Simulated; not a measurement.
**Single-point calculation of SnH4O**

- system: SnH4O
- method: RKS r2SCAN0-D4/def2-TZVPP

The geometry comes from this level: PBE0-D4/def2-TZVP.

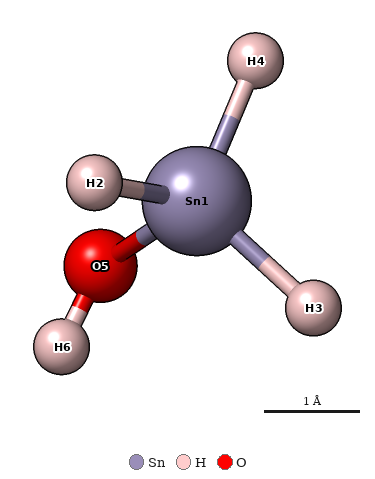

*The input geometry (ball-and-stick view, seen at a tilt; atoms are numbered from 1 in the order of the input). Sticks mark near contacts.*

## The input
```yaml
crystal:
  periodic: [false, false, false]
  atoms:
    - {symbol: Sn, position_ang: [-0.207013, 0.642814, -1.274556]}
    - {symbol: H, position_ang: [-1.685854, 1.077798, -0.536054]}
    - {symbol: H, position_ang: [0.327385, 1.872587, -2.334608]}
    - {symbol: H, position_ang: [-0.267593, -0.883578, -2.016524]}
    - {symbol: O, position_ang: [1.147540, 0.401072, 0.134870]}
    - {symbol: H, position_ang: [1.305532, 1.195709, 0.648582]}
basis:
  gaussian: {orbitals: def2-TZVPP}
hamiltonian: {xc: {name: r2SCAN0}, dispersion: d4}
```

Launch command:
```bash
dft run in.yaml --threads 8 --pin off --events-out ev --progress --plain --max-ram 19148MiB
```

## Output
```
Functional definition: r2SCAN0
  name "r2SCAN0"
  cite "Bursch, Neugebauer, Ehlert & Grimme, J. Chem. Phys. 156, 134105 (2022) doi:10.1063/5.0086040"
  cite "Furness, Kaplan, Ning, Perdew & Sun, J. Phys. Chem. Lett. 11, 8208 (2020) doi:10.1021/acs.jpclett.0c02405"
  cite "Furness, Kaplan, Ning, Perdew & Sun, J. Phys. Chem. Lett. 11, 9248 (2020) doi:10.1021/acs.jpclett.0c03077"
  parent r2scan
  parameter a = 0.25
  parameter k0 = 0.174
  parameter k1 = 0.065
  parameter a1 = 4.9479
  exchange = (1 - a)*r2scan_x(k0 = k0, k1 = k1, a1 = a1) + a*exact_x
  correlation = r2scan_c
848 factors; their error is unknown
mean field evaluation 1: about -7939.5456 eV, gradient 5.4e1 eV
mean field evaluation 2: about -7924.6257 eV, gradient 1.0e2 eV
mean field evaluation 4: about -7944.3362 eV, gradient 1.7e0 eV
mean field evaluation 8: about -7944.4215 eV, gradient 5.2e-2 eV
mean field -7944.42154205 eV, -291.9521067481 hartree, gradient 2.7e-5 eV, S^2 0.000000; 0 other end points of the search recorded, 0 dependent functions left out
reference -7944.42155288 eV, -291.9521071461 hartree; 17, 17 occupied and 120, 120 virtual orbitals, 848 factors
Total energy: -7944.44179418 eV, -291.9528510001 hartree
```

## Summary

```csv
quantity,value
outcome,converged
total energy,−7944.4418 eV
mean-field energy,−7944.4216 eV
dispersion energy,−0.0202 eV
SCF solution under orbital rotations,stable
hardware,"8 threads of Arm Neoverse V1, 23 GiB of memory available, shared host"
wall time,0.95 s (CPU time 4.8 s)
peak memory,0.48 GiB
```
